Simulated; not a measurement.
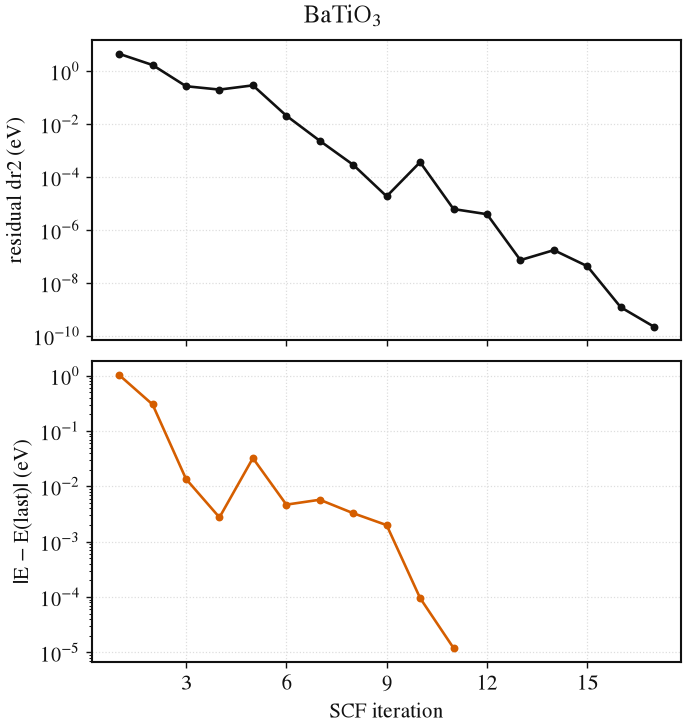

Convergence history. SCF iterations of a calculation: density residual dr2, distance of the Harris–Foulkes energy from its last value. The run: BaTiO$_{3}$ (Amm2, 5 atoms in the cell), by DFT, PBE+U, PAW, plane waves, scalar-relativistic; cutoff 420 eV, 6×6×6 k-mesh, Fermi–Dirac smearing of 0.05 eV, collinear spins, U = 6.4 eV on Ti d. Setting under test: parallel moments scaled by 0.1, free total moment. Energy differences below 3 × 10⁻⁶ eV aren't drawn.

The run converged; it took 17 iterations. The residual falls unevenly and jumps up by a factor of two or more twice on the way down, most sharply at step 10 (by a factor of about 20). The program keeps the magnetisation out of the quasi-Newton mixer until iteration 8 and then restarts the mixer with it. From the first spectrum the program read the system as an insulator and chose the Resta preconditioner. The program put off closing at iteration 15, as the moment had not settled. The residual starts near 5 and ends near 2 × 10⁻¹⁰ eV.

Run time: the run behind this (5 atoms in its input) took 26 s (wall time) on 2 threads (processor not recorded). The program was a development build.
